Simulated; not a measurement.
# How the atoms sit in KF

Carobbiite (KF) (space group Fm3̄m, No. 225); a = 5.163 Å. This is the relaxed structure, by LDA.

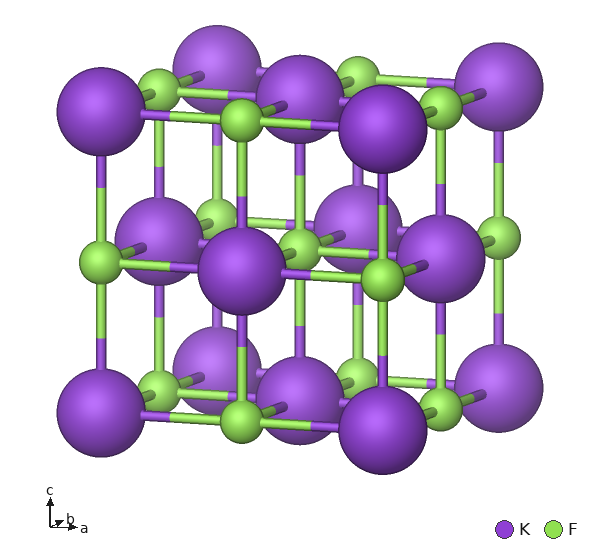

An atom on a face belongs half to this cell, one on an edge a quarter and one at a corner an eighth, since the neighbouring cells share it. That gives:

| element | place | drawn | share of each | atoms |
| --- | --- | --- | --- | --- |
| K | at a corner | 8 | 1/8 | 1 |
| K | on a face | 6 | 1/2 | 3 |
| F | on an edge | 12 | 1/4 | 3 |
| F | inside | 1 | 1 | 1 |

So the cell holds 4 K and 4 F, which is four formula units of KF.

Its volume is 137.59 Å³ and the atoms in it weigh 232.39 u, so the density is 232.39 × 1.6605 / 137.59 = 2.80 g/cm³.

Measured cost: 2.2 s on 4 threads of Intel Xeon Platinum 8488C (Sapphire Rapids), shared host (cell relaxation, LDA, KF, 2 atoms, k-mesh 8×8×8, cutoff 420 eV).
